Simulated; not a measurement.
# Cl₂H₆InNSi₂: one molecule under many settings

Aim: run Cl₂H₆InNSi₂ under a spread of inputs, and see what each costs and gives.

The runs use an electronic-structure code, Gaussian basis; the settings change from run to run.

1 further run of the same task is left out (it didn't finish).

## Step 1: The geometry

An earlier PBE0-D4 in a triple-zeta def2 set relaxation fixed the geometry. In takes a core potential in def2 sets; no spin-orbit term is included.

SMILES `[SiH3][N]([SiH3])[In]([Cl])[Cl]`, 12 atoms, charge 0, spin multiplicity 1.

Atoms are counted from 1 here; the program's logs count them from 0.

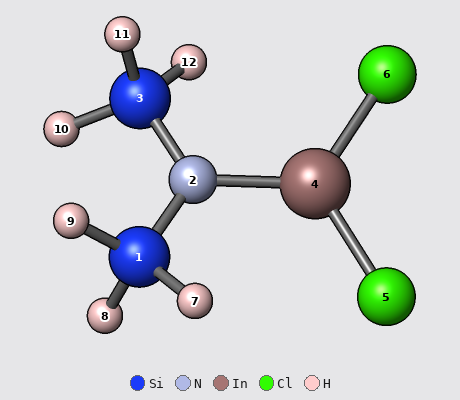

The geometry (silicon blue, nitrogen light blue, indium brown, chlorine green, hydrogen pink); atoms are numbered from 1 in the order of the file.

As a file:

```mol
Cl2H6InNSi2
  3D, bonds by distance, orders not assigned

 12 11  0  0  0  0  0  0  0  0999 V2000
    0.7462    0.8332   -1.3226 Si  0  0
   -0.0144    0.0037    0.0018 N   0  0
    0.8249   -1.3015    0.7850 Si  0  0
   -1.8481    0.5530    0.6293 In  0  0
   -3.0956    2.0994   -0.5311 Cl  0  0
   -2.7510   -0.3614    2.5390 Cl  0  0
    0.1148    2.1674   -1.4889 H   0  0
    0.6141    0.0766   -2.5963 H   0  0
    2.1958    0.9972   -1.0279 H   0  0
    1.6251   -2.0335   -0.2345 H   0  0
    1.7503   -0.8116    1.8415 H   0  0
   -0.1620   -2.2225    1.4048 H   0  0
  1  2  8  0
  2  3  8  0
  2  4  8  0
  4  5  8  0
  4  6  8  0
  1  7  8  0
  1  8  8  0
  1  9  8  0
  3 10  8  0
  3 11  8  0
  3 12  8  0
M  END
```

## Step 2: B2GP-PLYP/x2c-TZVPPall

Set apart from the defaults: the search for lower states set to light.

Contents of in.yaml:

```yaml
crystal:
  periodic: [false, false, false]
  atoms:
    - {symbol: Si, position_ang: [0.746167, 0.833183, -1.322566]}
    - {symbol: N, position_ang: [-0.014449, 0.003746, 0.001803]}
    - {symbol: Si, position_ang: [0.824880, -1.301473, 0.784994]}
    - {symbol: In, position_ang: [-1.848073, 0.553016, 0.629255]}
    - {symbol: Cl, position_ang: [-3.095590, 2.099417, -0.531123]}
    - {symbol: Cl, position_ang: [-2.751006, -0.361443, 2.539001]}
    - {symbol: H, position_ang: [0.114768, 2.167432, -1.488897]}
    - {symbol: H, position_ang: [0.614144, 0.076550, -2.596348]}
    - {symbol: H, position_ang: [2.195772, 0.997172, -1.027916]}
    - {symbol: H, position_ang: [1.625069, -2.033478, -0.234470]}
    - {symbol: H, position_ang: [1.750270, -0.811591, 1.841485]}
    - {symbol: H, position_ang: [-0.161954, -2.222521, 1.404771]}
basis:
  gaussian: {orbitals: x2c-TZVPPall}
hamiltonian: {xc: {name: B2GP-PLYP}}
scf: {lower_state_search: light}
```

Launch:

```console
dft run in.yaml --threads 2 --pin off --events-out ev --progress --plain --max-ram 22528MiB --backend cuda --devices 0, --max-vram 18GiB
```

Output:

```text
Functional definition: B2GP-PLYP
  name "B2GP-PLYP"
  cite "Karton, Tarnopolsky, Lamère, Schatz & Martin, J. Phys. Chem. A 112, 12868 (2008) doi:10.1021/jp801805p"
  cite "Becke, Phys. Rev. A 38, 3098 (1988) doi:10.1103/PhysRevA.38.3098"
  cite "Lee, Yang & Parr, Phys. Rev. B 37, 785 (1988) doi:10.1103/PhysRevB.37.785"
  parameter a = 0.65
  parameter c = 0.36
  exchange = (1 - a)*b88_x + a*exact_x
  correlation = (1 - c)*lyp_c + c*(mp2_os + mp2_ss)
2224 factors; integrals over basis functions are off by at most 7.9e-4 eV
mean field evaluation 1: about -202475.8275 eV, gradient 5.2e1 eV
mean field evaluation 2: about -202475.9417 eV, gradient 5.2e1 eV
mean field evaluation 4: about -202481.2266 eV, gradient 6.6e0 eV
mean field evaluation 8: about -202481.3327 eV, gradient 5.3e-1 eV
mean field evaluation 16: about -202481.3332 eV, gradient 1.9e-4 eV
mean field -202481.33321410 eV, -7441.0517488413 hartree, gradient 6.9e-6 eV, S^2 0.000000; 0 other end points of the search recorded, 0 dependent functions left out
39 core orbitals not correlated: weight in the atoms' cores, before any rotation towards them, 1.000 or more for the frozen orbitals, at most 0.000 for the correlated occupied ones
reference -202481.33337819 eV, -7441.0517548713 hartree; 23, 23 occupied and 281, 281 virtual orbitals, 2224 factors
second order -35.60952522 eV of doubles, -0.00000000 eV of singles
Total energy: -202494.15280727 eV, -7441.5228602007 hartree
Relativity: scalar
```

Run time: 3.8 s. Hardware: 1 × H100 (card shared with other runs) with 2 threads of AMD EPYC 7R13, shared host; peak host memory 1.6 GiB.

## Step 3: wB97M-V/def2-SVP

This run has coordinates scaled by 1.12, a grid of angular degree 23, high accuracy.

Contents of in.yaml:

```yaml
crystal:
  periodic: [false, false, false]
  atoms:
    - {symbol: Si, position_ang: [0.835707, 0.933165, -1.481274]}
    - {symbol: N, position_ang: [-0.016182, 0.004195, 0.002020]}
    - {symbol: Si, position_ang: [0.923865, -1.457649, 0.879193]}
    - {symbol: In, position_ang: [-2.069841, 0.619378, 0.704765]}
    - {symbol: Cl, position_ang: [-3.467060, 2.351347, -0.594857]}
    - {symbol: Cl, position_ang: [-3.081127, -0.404816, 2.843681]}
    - {symbol: H, position_ang: [0.128540, 2.427524, -1.667565]}
    - {symbol: H, position_ang: [0.687842, 0.085736, -2.907909]}
    - {symbol: H, position_ang: [2.459264, 1.116833, -1.151266]}
    - {symbol: H, position_ang: [1.820078, -2.277496, -0.262606]}
    - {symbol: H, position_ang: [1.960303, -0.908982, 2.062464]}
    - {symbol: H, position_ang: [-0.181388, -2.489223, 1.573343]}
basis:
  gaussian: {orbitals: def2-SVP, final_grid: {core_spheres: 8, valence_spheres: 7, degree: 23}}
hamiltonian: {xc: {name: wB97M-V}}
accuracy: high
```

Launch:

```console
dft run in.yaml --threads 2 --pin off --events-out ev --progress --plain --max-ram 22528MiB --backend cpu
```

Output:

```text
Functional definition: wB97M-V
  name "wB97M-V"
  cite "Mardirossian & Head-Gordon, J. Chem. Phys. 144, 214110 (2016) doi:10.1063/1.4952647"
  cite "Becke, J. Chem. Phys. 107, 8554 (1997) doi:10.1063/1.475007"
  cite "Vydrov & Van Voorhis, J. Chem. Phys. 133, 244103 (2010) doi:10.1063/1.3521275"
  # Of w^i u^j: cxij and so on, Table III.
  parameter omega = 0.3/bohr
  parameter cx = 0.15
  parameter cx01 = 1.007
  parameter cx10 = 0.259
  parameter css00 = 0.443
  parameter css04 = -1.437
  parameter css10 = -4.535
  parameter css20 = -3.390
  parameter css43 = 4.278
  parameter cos00 = 1.000
  parameter cos10 = 1.358
  parameter cos20 = 2.924
  parameter cos21 = -8.812
  parameter cos60 = -1.390
  parameter cos61 = 9.142
  parameter b = 6.0
  parameter c = 0.01
  gx(w, u) = 1 - cx + cx01*u + cx10*w
  gss(w, u) = css00 + css04*u^4 + css10*w + css20*w^2 + css43*w^4*u^3
  gos(w, u) = cos00 + cos10*w + (cos20 + cos21*u)*w^2 + (cos60 + cos61*u)*w^6
  exchange = spin_sum(e_x_unif_sr(omega)*gx(b97_w, b97_u_x)) + cx*exact_x_sr(omega) + exact_x_lr(omega)
  correlation = spin_sum(e_c_pw_mod_same_spin*gss(b97_w, b97_u_same))
      + integral(e_c_pw_mod_opposite_spin*gos(b97_w_opposite, b97_u_opposite)) + vv10(b, c)
3149 factors; integrals over basis functions are off by at most 2.6e-8 eV
653 factors; integrals over basis functions are off by at most 2.2e-9 eV
mean field evaluation 1: about -47538.8254 eV, gradient 4.6e1 eV
mean field evaluation 2: about -47534.7073 eV, gradient 6.2e1 eV
mean field evaluation 4: about -47543.9856 eV, gradient 2.0e0 eV
mean field evaluation 8: about -47544.0994 eV, gradient 1.4e-1 eV
mean field evaluation 16: about -47544.0995 eV, gradient 6.4e-5 eV
mean field -47544.09954299 eV, -1747.2134316569 hartree, gradient 8.8e-8 eV, S^2 0.000000; 0 other end points of the search recorded, 0 dependent functions left out
reference -47544.09955070 eV, -1747.2134319400 hartree; 48, 48 occupied and 94, 94 virtual orbitals, 3149 factors
Total energy: -47544.09955070 eV, -1747.2134319400 hartree
```

Run time: 37 s. Hardware: 2 threads of AMD EPYC 7R13, shared host; peak memory 1 GiB.

## Step 4: PBE0/x2c-TZVPPall

This run has multiplicity 3, atoms shaken by 0.15 Å, D3(BJ) dispersion, high accuracy.

Contents of in.yaml:

```yaml
crystal:
  periodic: [false, false, false]
  atoms:
    - {symbol: Si, position_ang: [0.657599, 0.500721, -1.216715]}
    - {symbol: N, position_ang: [-0.161126, 0.258908, 0.345922]}
    - {symbol: Si, position_ang: [1.011002, -1.134882, 0.908494]}
    - {symbol: In, position_ang: [-1.829578, 0.758020, 0.600954]}
    - {symbol: Cl, position_ang: [-2.865804, 2.213411, -0.387527]}
    - {symbol: Cl, position_ang: [-2.795018, -0.593242, 2.409646]}
    - {symbol: H, position_ang: [0.169842, 2.136231, -1.612048]}
    - {symbol: H, position_ang: [0.508637, 0.055204, -2.339169]}
    - {symbol: H, position_ang: [2.165648, 0.955615, -1.132375]}
    - {symbol: H, position_ang: [1.465749, -2.150622, -0.235184]}
    - {symbol: H, position_ang: [1.715101, -0.780221, 1.944147]}
    - {symbol: H, position_ang: [-0.239927, -2.052656, 1.523769]}
basis:
  gaussian: {orbitals: x2c-TZVPPall}
magnetization: {spin_polarized: true, initial_magnetization: 2}
hamiltonian: {xc: {name: PBE0}, dispersion: d3bj}
accuracy: high
```

Launch:

```console
dft run in.yaml --threads 2 --pin off --events-out ev --progress --plain --max-ram 22528MiB --backend cuda --devices 0, --max-vram 18GiB
```

Output:

```text
Functional definition: PBE0
  name "PBE0"
  cite "Adamo & Barone, J. Chem. Phys. 110, 6158 (1999) doi:10.1063/1.478522"
  cite "Perdew, Burke & Ernzerhof, Phys. Rev. Lett. 77, 3865 (1996) doi:10.1103/PhysRevLett.77.3865"
  parent pbe
  parameter a = 0.25
  parameter kappa = 0.804
  parameter beta = 0.06672455060314922
  exchange = (1 - a)*pbe_x(kappa = kappa, mu = beta*pi^2/3) + a*exact_x
  correlation = pbe_c(beta = beta)
5975 factors; integrals over basis functions are off by at most 5.3e-8 eV
mean field evaluation 1: about -202490.8019 eV, gradient 5.1e1 eV
mean field evaluation 2: about -202427.8819 eV, gradient 1.1e2 eV
mean field evaluation 4: about -202499.6749 eV, gradient 1.7e1 eV
mean field evaluation 8: about -202501.6231 eV, gradient 1.9e0 eV
mean field evaluation 16: about -202501.8089 eV, gradient 1.2e-1 eV
mean field evaluation 32: about -202501.8095 eV, gradient 7.6e-5 eV
mean field -202501.80949410 eV, -7441.8042382519 hartree, gradient 4.3e-8 eV, S^2 2.015639; 4 other end points of the search recorded, 0 dependent functions left out
reference -202501.80949784 eV, -7441.8042383892 hartree; 63, 61 occupied and 280, 282 virtual orbitals, 5975 factors
Total energy: -202502.20088185 eV, -7441.8186214862 hartree
Relativity: scalar
```

Run time: 18 s. Hardware: 1 × H100 (card shared with other runs) with 2 threads of AMD EPYC 7R13, shared host; peak host memory 1.6 GiB.

⟨S²⟩ 2.016.

## Step 5: HF/def2-TZVP

This run has charge +1, multiplicity 2, relativity set to none.

Contents of in.yaml:

```yaml
crystal:
  periodic: [false, false, false]
  atoms:
    - {symbol: Si, position_ang: [0.746167, 0.833183, -1.322566]}
    - {symbol: N, position_ang: [-0.014449, 0.003746, 0.001803]}
    - {symbol: Si, position_ang: [0.824880, -1.301473, 0.784994]}
    - {symbol: In, position_ang: [-1.848073, 0.553016, 0.629255]}
    - {symbol: Cl, position_ang: [-3.095590, 2.099417, -0.531123]}
    - {symbol: Cl, position_ang: [-2.751006, -0.361443, 2.539001]}
    - {symbol: H, position_ang: [0.114768, 2.167432, -1.488897]}
    - {symbol: H, position_ang: [0.614144, 0.076550, -2.596348]}
    - {symbol: H, position_ang: [2.195772, 0.997172, -1.027916]}
    - {symbol: H, position_ang: [1.625069, -2.033478, -0.234470]}
    - {symbol: H, position_ang: [1.750270, -0.811591, 1.841485]}
    - {symbol: H, position_ang: [-0.161954, -2.222521, 1.404771]}
basis:
  gaussian: {orbitals: def2-TZVP}
total_charge: 1
magnetization: {spin_polarized: true, initial_magnetization: 1}
hamiltonian: {xc: {name: HF}, pseudopotentials: {relativity: none}}
```

Launch:

```console
dft run in.yaml --threads 2 --pin off --events-out ev --progress --plain --max-ram 22528MiB --backend cpu
```

Output:

```text
Functional definition: HF
  name "HF"
  cite "Fock, Z. Phys. 61, 126 (1930) doi:10.1007/BF01340294"
  parent pbe
  exchange = exact_x
  correlation = 0
2250 factors; their error is unknown
mean field evaluation 1: about -47446.6741 eV, gradient 3.4e1 eV
mean field evaluation 2: about -47450.6236 eV, gradient 2.6e1 eV
mean field evaluation 4: about -47453.8994 eV, gradient 3.2e0 eV
mean field evaluation 8: about -47454.1800 eV, gradient 1.8e-1 eV
mean field evaluation 16: about -47447.4668 eV, gradient 3.4e1 eV
mean field evaluation 32: about -47451.9616 eV, gradient 5.0e0 eV
mean field evaluation 64: about -47454.9664 eV, gradient 7.8e-2 eV
mean field -47454.96645735 eV, -1743.9378511760 hartree, gradient 2.2e-5 eV, S^2 0.764462; 1 other end points of the search recorded, 0 dependent functions left out
reference -47454.96645735 eV, -1743.9378511760 hartree; 48, 47 occupied and 217, 218 virtual orbitals, 2250 factors
Total energy: -47454.96645735 eV, -1743.9378511760 hartree
```

It took 60 s on 2 threads of AMD EPYC 7R13, shared host; peak memory 2.2 GiB.

⟨S²⟩ 0.764.

## Step 6: B3LYP/STO-3G

Set apart from the defaults: charge +1, multiplicity 2.

Edit in.yaml of step 5 so:

```diff
@@ -16,5 +16,6 @@
 basis:
-  gaussian: {orbitals: def2-TZVP}
+  gaussian: {orbitals: STO-3G}
 total_charge: 1
 magnetization: {spin_polarized: true, initial_magnetization: 1}
-hamiltonian: {xc: {name: HF}, pseudopotentials: {relativity: none}}
+hamiltonian: {xc: {name: B3LYP}}
+output: {forces: true}
```

The command is unchanged.

Output:

```text
Functional definition: B3LYP
  name "B3LYP"
  cite "Stephens, Devlin, Chabalowski & Frisch, J. Phys. Chem. 98, 11623 (1994) doi:10.1021/j100096a001"
  cite "Becke, Phys. Rev. A 38, 3098 (1988) doi:10.1103/PhysRevA.38.3098"
  cite "Lee, Yang & Parr, Phys. Rev. B 37, 785 (1988) doi:10.1103/PhysRevB.37.785"
  cite "Vosko, Wilk & Nusair, Can. J. Phys. 58, 1200 (1980) doi:10.1139/p80-159"
  parameter a0 = 0.2
  parameter ax = 0.72
  parameter ac = 0.81
  exchange = (1 - a0 - ax)*slater_x + ax*b88_x + a0*exact_x
  correlation = (1 - ac)*vwn_rpa_c + ac*lyp_c
912 factors; integrals over basis functions are off by at most 3.5e-5 eV
mean field evaluation 1: about -196585.2959 eV, gradient 4.4e1 eV
mean field evaluation 2: about -196556.3810 eV, gradient 7.7e1 eV
mean field evaluation 4: about -196603.3065 eV, gradient 1.7e1 eV
mean field evaluation 8: about -196605.6016 eV, gradient 3.4e-1 eV
mean field evaluation 16: about -196605.5638 eV, gradient 2.1e-4 eV
mean field -196605.56378357 eV, -7225.1212050087 hartree, gradient 3.2e-5 eV, S^2 0.756033; 3 other end points of the search recorded, 0 dependent functions left out
the calculation of the forces begins
reference -196605.56402362 eV, -7225.1212138303 hartree; 62, 61 occupied and 12, 13 virtual orbitals, 912 factors
Total energy: -196605.56402362 eV, -7225.1212138303 hartree
Atom 0 at     0.746167     0.833183    -1.322566 Å, force     2.075105     2.434537    -2.943612 eV/Å
Atom 1 at    -0.014449     0.003746     0.001803 Å, force    -2.632204     0.785026     0.931973 eV/Å
Atom 2 at     0.824880    -1.301473     0.784994 Å, force     1.926808    -3.613750     1.485060 eV/Å
Atom 3 at    -1.848073     0.553016     0.629255 Å, force    -0.967855     0.283490     0.330414 eV/Å
Atom 4 at    -3.095590     2.099417    -0.531123 Å, force     0.709671    -0.740982     0.450002 eV/Å
Atom 5 at    -2.751006    -0.361443     2.539001 Å, force     0.564275     0.365022    -0.887342 eV/Å
Atom 6 at     0.114768     2.167432    -1.488897 Å, force     0.199037    -0.933245     0.288007 eV/Å
Atom 7 at     0.614144     0.076550    -2.596348 Å, force    -0.170763     0.059861     0.895539 eV/Å
Atom 8 at     2.195772     0.997172    -1.027916 Å, force    -0.933375    -0.292248     0.037355 eV/Å
Atom 9 at     1.625069    -2.033478    -0.234470 Å, force    -0.550849     0.666749     0.489374 eV/Å
Atom 10 at     1.750270    -0.811591     1.841485 Å, force    -0.624257     0.196529    -0.639593 eV/Å
Atom 11 at    -0.161954    -2.222521     1.404771 Å, force     0.404407     0.789011    -0.437178 eV/Å
Dipole moment:     1.549383    -0.456786    -0.531270 e Å
```

Wall time 6 s (2 threads of AMD EPYC 7R13, shared host); peak memory 0.43 GiB.

Largest force 4.356 eV/Å, ⟨S²⟩ 0.756.

## Step 7: CCSD(T)/x2c-TZVPPall

Set apart from the defaults: 4 DIIS vectors, high accuracy.

Edit in.yaml of step 6 so:

```diff
@@ -16,6 +16,5 @@
 basis:
-  gaussian: {orbitals: STO-3G}
-total_charge: 1
-magnetization: {spin_polarized: true, initial_magnetization: 1}
-hamiltonian: {xc: {name: B3LYP}}
-output: {forces: true}
+  gaussian: {orbitals: x2c-TZVPPall}
+hamiltonian: {xc: {name: HF}}
+correlation: {method: ccsd_t, diis_vectors: 4}
+accuracy: high
```

Launch:

```console
dft run in.yaml --threads 2 --pin off --events-out ev --progress --plain --max-ram 22528MiB --backend cuda --devices 0, --max-vram 18GiB
```

Output:

```text
Functional definition: HF
  name "HF"
  cite "Fock, Z. Phys. 61, 126 (1930) doi:10.1007/BF01340294"
  parent pbe
  exchange = exact_x
  correlation = 0
5958 factors; integrals over basis functions are off by at most 6.5e-8 eV
mean field evaluation 1: about -202379.0076 eV, gradient 4.2e1 eV
mean field evaluation 2: about -202379.3369 eV, gradient 4.2e1 eV
mean field evaluation 4: about -202383.7336 eV, gradient 4.8e0 eV
mean field evaluation 8: about -202383.8204 eV, gradient 3.3e-1 eV
mean field evaluation 16: about -202383.8219 eV, gradient 2.2e-7 eV
mean field -202383.82193397 eV, -7437.4682753917 hartree, gradient 2.4e-8 eV, S^2 0.000000; 0 other end points of the search recorded, 0 dependent functions left out
39 core orbitals not correlated: weight in the atoms' cores, before any rotation towards them, 1.000 or more for the frozen orbitals, at most 0.000 for the correlated occupied ones
reference -202383.82193397 eV, -7437.4682753917 hartree; 23, 23 occupied and 281, 281 virtual orbitals, 5958 factors
second order -30.85992638 eV of doubles, -0.00000000 eV of singles
cycle   1  -31.53899789 eV  change   -6.8e-1 eV  update   1.3e-1
cycle   2  -32.36589035 eV  change   -8.3e-1 eV  update   3.9e-2
cycle   3  -32.54903727 eV  change   -1.8e-1 eV  update   2.3e-2
cycle   4  -32.53068748 eV  change    1.8e-2 eV  update   5.7e-3
cycle   5  -32.52533497 eV  change    5.4e-3 eV  update   2.8e-3
cycle   6  -32.52606575 eV  change   -7.3e-4 eV  update   7.9e-4
cycle   7  -32.52528774 eV  change    7.8e-4 eV  update   3.5e-4
cycle   8  -32.52583611 eV  change   -5.5e-4 eV  update   1.5e-4
cycle   9  -32.52591848 eV  change   -8.2e-5 eV  update   6.0e-5
cycle  10  -32.52603108 eV  change   -1.1e-4 eV  update   2.4e-5
cycle  11  -32.52604879 eV  change   -1.8e-5 eV  update   7.9e-6
cycle  12  -32.52604733 eV  change    1.5e-6 eV  update   3.2e-6
cycle  13  -32.52604857 eV  change   -1.2e-6 eV  update   1.3e-6
cycle  14  -32.52604764 eV  change    9.3e-7 eV  update   5.4e-7
cycle  15  -32.52604742 eV  change    2.2e-7 eV  update   2.5e-7
cycle  16  -32.52604755 eV  change   -1.3e-7 eV  update   1.2e-7
cycle  17  -32.52604274 eV  change    4.8e-6 eV  update   2.0e-7
cycle  18  -32.52604310 eV  change   -3.7e-7 eV  update   5.6e-8
cycle  19  -32.52604308 eV  change    2.3e-8 eV  update   2.6e-8
cycle  20  -32.52604311 eV  change   -2.5e-8 eV  update   1.1e-8
cycle  21  -32.52604312 eV  change   -1.2e-8 eV  update   4.6e-9
cycle  22  -32.52604311 eV  change    4.8e-9 eV  update   1.4e-9
cycle  23  -32.52604311 eV  change    2.7e-9 eV  update  5.2e-10
perturbative correction -1.26283148 eV, -0.0464082009 hartree
Total energy: -202417.61080856 eV, -7438.7099936300 hartree
Relativity: scalar
```

It took 60 s on 1 × H100 (card shared with other runs) with 2 threads of AMD EPYC 7R13, shared host; peak host memory 2.8 GiB.

T1 0.013.

(Part 1 of 2 ends here.)
